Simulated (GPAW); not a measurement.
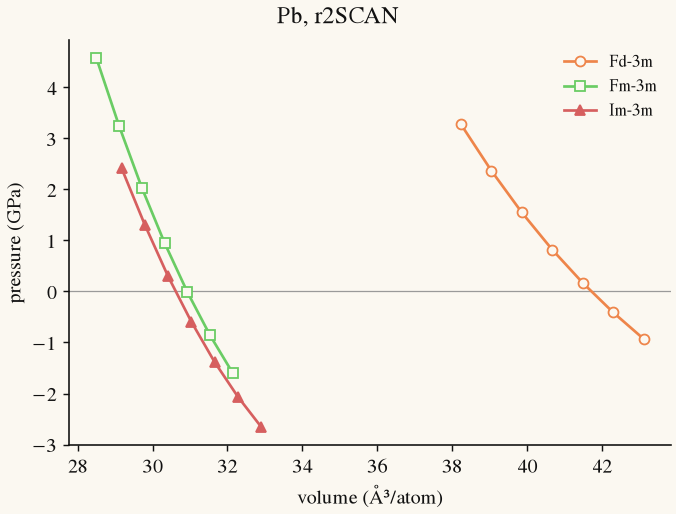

Plotted: pressure against volume, with one curve for each structure, for Pb.

Method: PAW DFT in plane waves, on a grid or in atomic orbitals, no spin polarisation; energies at scaled volumes of the given cell, shape and fractions fixed, counted from the fit's minimum, third-order Birch-Murnaghan fit (GPAW 26.7.0). Level: r2SCAN.

occupations Fermi–Dirac; smearing width 0.05 eV; potentials GPAW PAW data sets (gpaw data 1.2.1); wave cutoff 600 eV.

Settings that differ: Fd-3m: k mesh 7×7×7; Fm-3m: k mesh 9×9×9; Im-3m: k mesh 9×9×9.

### Order the curves by fitted equilibrium volume, smallest first.

Im-3m 30.617, Fm-3m 30.933, Fd-3m 41.725 Å³/atom.

### Order the curves by fitted bulk modulus, smallest first.

Fd-3m 30.3, Im-3m 44.7, Fm-3m 45.9 GPa.

### For Fd-3m: what does the pressure do across the range?

It falls from 3.28 GPa at volume 38.23 Å³/atom to −0.93 GPa at 43.11 Å³/atom, and changes sign near 41.72 Å³/atom.

### For Fm-3m: what does the pressure do across the range?

It falls from 4.57 GPa at volume 28.50 Å³/atom to −1.60 GPa at 32.14 Å³/atom, and changes sign near 30.92 Å³/atom.

### For Im-3m: read off the course of the pressure.

It falls from 2.42 GPa at volume 29.17 Å³/atom to −2.65 GPa at 32.90 Å³/atom, and changes sign near 30.62 Å³/atom.

Keep in mind: the fit and the printed pressures don't fully agree, or the minimum lies near the end of the range; spin-orbit coupling left out, heavy elements.

Cost: 3 timed runs behind this (r2SCAN equation of state) needed 2.4 to 10 min of wall time each, on one thread of Arm Neoverse V2 or Intel Xeon 6975P-C (Granite Rapids). The hosts were shared with other jobs, which can slow a run.
